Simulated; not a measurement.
# CH9BClNSi2: a short trajectory

Aim: follow CH9BClNSi2 for 20 steps with a Nosé-Hoover thermostat (300 K) and see how far bonds stretch and how energy moves between motion and potential.

Method: BLYP/6-31G* with D3(BJ) with three-body dispersion; program: unnamed code, Gaussian basis.

### 1 Structure used throughout

An earlier PBE0-D4 in a triple-zeta def2 set relaxation fixed the geometry.

SMILES `BN([SiH2]C)[SiH2]Cl`, 15 atoms, charge 0, spin multiplicity 1.

Atoms are counted from 1 here; the program's logs count them from 0.

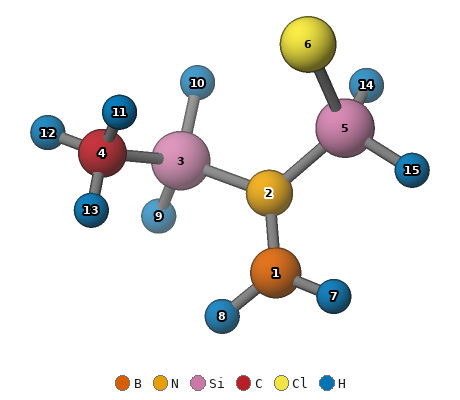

The geometry (boron orange, nitrogen amber, silicon pink, carbon red, chlorine yellow, hydrogen blue); atoms are numbered from 1 in the order of the file.

### 2 Dynamics

Contents of in.yaml:

```yaml
crystal:
  periodic: [false, false, false]
  atoms:
    - {symbol: B, position_ang: [-1.285967, -1.423039, 0.027580]}
    - {symbol: N, position_ang: [-0.505238, -0.356773, 0.521673]}
    - {symbol: Si, position_ang: [1.195187, -0.266769, 0.045826]}
    - {symbol: C, position_ang: [1.359480, 0.280096, -1.722097]}
    - {symbol: Si, position_ang: [-1.208805, 0.878412, 1.511406]}
    - {symbol: Cl, position_ang: [-1.119203, 2.683746, 0.523733]}
    - {symbol: H, position_ang: [-2.454027, -1.490192, 0.286165]}
    - {symbol: H, position_ang: [-0.764730, -2.263213, -0.654297]}
    - {symbol: H, position_ang: [1.807230, -1.602103, 0.258050]}
    - {symbol: H, position_ang: [1.832422, 0.716075, 0.963619]}
    - {symbol: H, position_ang: [0.904682, 1.263569, -1.860235]}
    - {symbol: H, position_ang: [2.412124, 0.343128, -2.009577]}
    - {symbol: H, position_ang: [0.864683, -0.426964, -2.392057]}
    - {symbol: H, position_ang: [-0.433537, 1.054768, 2.758738]}
    - {symbol: H, position_ang: [-2.626201, 0.558658, 1.770872]}
basis:
  gaussian: {orbitals: "6-31G*"}
hamiltonian: {xc: {name: BLYP}, dispersion: d3bjatm}
md: {timestep: 1 fs, n_steps: 20, ensemble: nvt_nose_hoover, temperature: 300, initial_velocities: maxwell_boltzmann, seed: 287}
```

On the command line:

```bash
> dft run in.yaml --threads 4 --pin off --events-out ev --progress --plain --max-ram 11315MiB
```

The program printed, shortened:

```text
Functional definition: BLYP
  name "BLYP"
  cite "Becke, Phys. Rev. A 38, 3098 (1988) doi:10.1103/PhysRevA.38.3098"
  cite "Lee, Yang & Parr, Phys. Rev. B 37, 785 (1988) doi:10.1103/PhysRevB.37.785"
[...]
1527 factors; their error is unknown
[...]
mean field -31627.31051829 eV, -1162.2822237861 hartree, gradient 4.3e-5 eV, S^2 0.000000; 0 other end points of the search recorded, 0 dependent functions left out
[...]
reference -31627.31091189 eV, -1162.2822382506 hartree; 36, 36 occupied and 84, 84 virtual orbitals, 1527 factors
md step     0: t =     0.00 fs  T =   300.0 K  F+E_penalty+E_count = -31628.25406452 eV  E_kin = 0.504114 eV  conserved = -31627.74995052 eV  (29 SCF iters)
[...]
md step     5: t =     5.00 fs  T =   177.9 K  F+E_penalty+E_count = -31628.04515335 eV  E_kin = 0.298985 eV  conserved = -31627.74627847 eV  (31 SCF iters, 3 dispersion substeps)
[...]
md step    10: t =    10.00 fs  T =   164.2 K  F+E_penalty+E_count = -31628.02223050 eV  E_kin = 0.275858 eV  conserved = -31627.74705613 eV  (31 SCF iters, 3 dispersion substeps)
[...]
md step    15: t =    15.00 fs  T =   212.4 K  F+E_penalty+E_count = -31628.10260954 eV  E_kin = 0.356972 eV  conserved = -31627.74773018 eV  (31 SCF iters, 3 dispersion substeps)
[...]
md step    19: t =    19.00 fs  T =   182.8 K  F+E_penalty+E_count = -31628.04843031 eV  E_kin = 0.307241 eV  conserved = -31627.74490281 eV  (32 SCF iters, 3 dispersion substeps)
[...]
Total energy: -31628.05926318 eV, -1162.3097396534 hartree
Atom 0 at    -1.287226    -1.516498     0.025252 Å, force     0.770483    -0.185372     0.118099 eV/Å
Atom 1 at    -0.518479    -0.381362     0.497721 Å, force    -1.309191    -0.256930    -0.084050 eV/Å
Atom 2 at     1.200022    -0.304655     0.035112 Å, force     0.741056    -0.564232    -0.254449 eV/Å
Atom 3 at     1.435649     0.225549    -1.770934 Å, force     0.923012     1.494584    -0.029069 eV/Å
Atom 4 at    -1.219589     0.880987     1.522802 Å, force     1.054500     0.254491     0.358393 eV/Å
Atom 5 at    -1.157424     2.778728     0.552395 Å, force    -0.188753    -0.435026     0.079065 eV/Å
Atom 6 at    -2.434485    -1.761205     0.326638 Å, force     0.140914     0.437941    -0.028819 eV/Å
Atom 7 at    -0.675995    -2.347990    -0.636719 Å, force    -0.288286     0.311517     0.142935 eV/Å
Atom 8 at     1.776387    -1.693038     0.367114 Å, force    -0.166300     0.695026    -0.266208 eV/Å
Atom 9 at     1.891964     0.722986     0.882636 Å, force    -0.177295    -0.086471     0.036142 eV/Å
Atom 10 at     0.875876     1.164487    -2.004891 Å, force    -0.121877    -0.429100     0.305411 eV/Å
Atom 11 at     2.496607     0.547477    -1.973055 Å, force    -0.359982    -0.328750     0.465262 eV/Å
Atom 12 at     1.231337    -0.471802    -2.562143 Å, force    -0.496006    -0.860000    -0.395313 eV/Å
Atom 13 at    -0.212943     1.061077     2.657152 Å, force    -0.621483    -0.043746    -0.271662 eV/Å
Atom 14 at    -2.606262     0.569079     1.977258 Å, force     0.099209    -0.003932    -0.175738 eV/Å
Dipole moment:     0.106436    -0.143580    -0.012696 e Å
```

Run time: 39 s. Hardware: 4 threads of Arm Neoverse V2, shared host.

### 3 The trajectory

Step by step, with energies from the first frame:

```csv
time (fs),T (K),potential (meV),conserved (meV),Si3–H9 (Å)
0.0,300,0.0,0.00,1.484
1.0,285,27.1,1.61,1.503
2.0,252,85.2,3.91,1.521
3.0,219,140.3,4.68,1.534
4.0,196,179.5,4.18,1.541
5.0,178,208.9,3.67,1.540
6.0,162,236.2,3.81,1.533
7.0,149,259.1,4.52,1.518
8.0,144,267.1,4.97,1.500
9.0,152,254.2,4.19,1.481
10.0,164,231.8,2.90,1.463
11.0,172,218.1,2.97,1.451
12.0,177,212.0,4.14,1.447
13.0,186,197.3,4.31,1.451
14.0,201,171.5,3.13,1.463
15.0,212,151.5,2.22,1.480
16.0,213,151.5,2.37,1.500
17.0,202,170.2,3.24,1.518
18.0,189,194.3,4.40,1.532
19.0,183,205.6,5.05,1.539
20.0,189,195.2,4.28,1.539
```

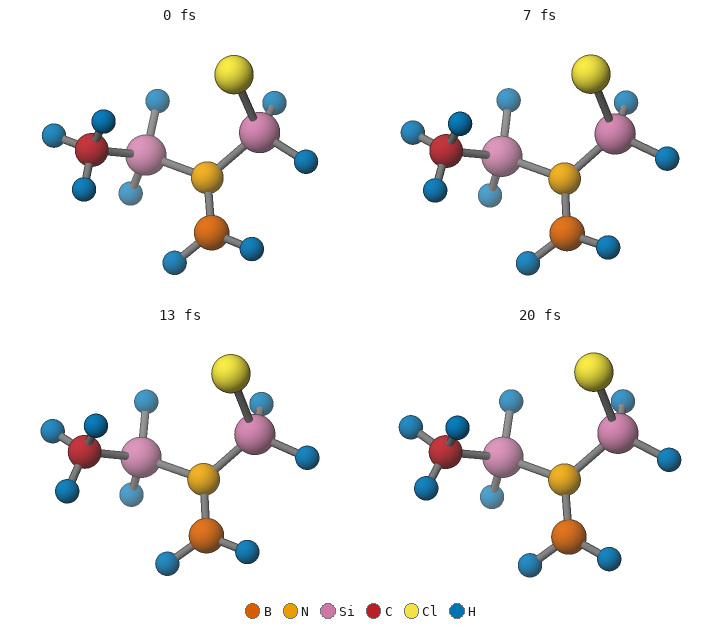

Four frames; sticks are those of the first frame.

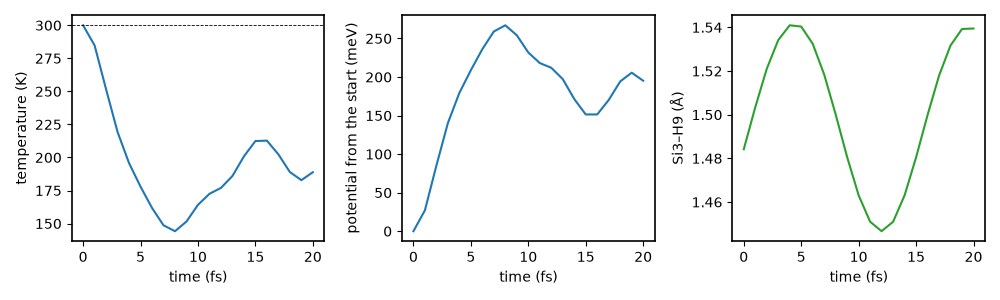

Temperature (the set value dashed), potential energy and the bond that swings most.

Positions (Å) and forces (eV/Å) at 20.0 fs:

```xyz
15

B    -1.287   -1.516    0.025    0.770   -0.185    0.118
N    -0.518   -0.381    0.498   -1.309   -0.257   -0.084
Si    1.200   -0.305    0.035    0.741   -0.564   -0.254
C     1.436    0.226   -1.771    0.923    1.495   -0.029
Si   -1.220    0.881    1.523    1.054    0.254    0.358
Cl   -1.157    2.779    0.552   -0.189   -0.435    0.079
H    -2.434   -1.761    0.327    0.141    0.438   -0.029
H    -0.676   -2.348   -0.637   -0.288    0.312    0.143
H     1.776   -1.693    0.367   -0.166    0.695   -0.266
H     1.892    0.723    0.883   -0.177   -0.086    0.036
H     0.876    1.164   -2.005   -0.122   -0.429    0.305
H     2.497    0.547   -1.973   -0.360   -0.329    0.465
H     1.231   -0.472   -2.562   -0.496   -0.860   -0.395
H    -0.213    1.061    2.657   -0.621   -0.044   -0.272
H    -2.606    0.569    1.977    0.099   -0.004   -0.176
```

### 4 Outcome

| quantity | value |
| --- | --- |
| length | 20 steps of 1.0 fs |
| temperature, first and last frame | 300, 189 K |
| temperature, second half | mean 190 K, from 164 to 213 K |
| swing of the potential | 267 meV |
| largest change of the conserved energy | 5.05 meV |
| range of Si3–H9 | 1.447 to 1.541 Å |

What this shows: From 300 K at the start the temperature swings between 144 and 300 K: with 15 atoms it has no steady value yet; energy flows between kinetic and potential parts, and any thermostat adds or takes heat. The conserved energy moves by 5.05 meV, 1.9 % of the potential's swing, so the step is short enough for this stretch. Si3–H9 swings most, by 0.09 Å; no bond breaks. A run of 20 fs gives no averages.
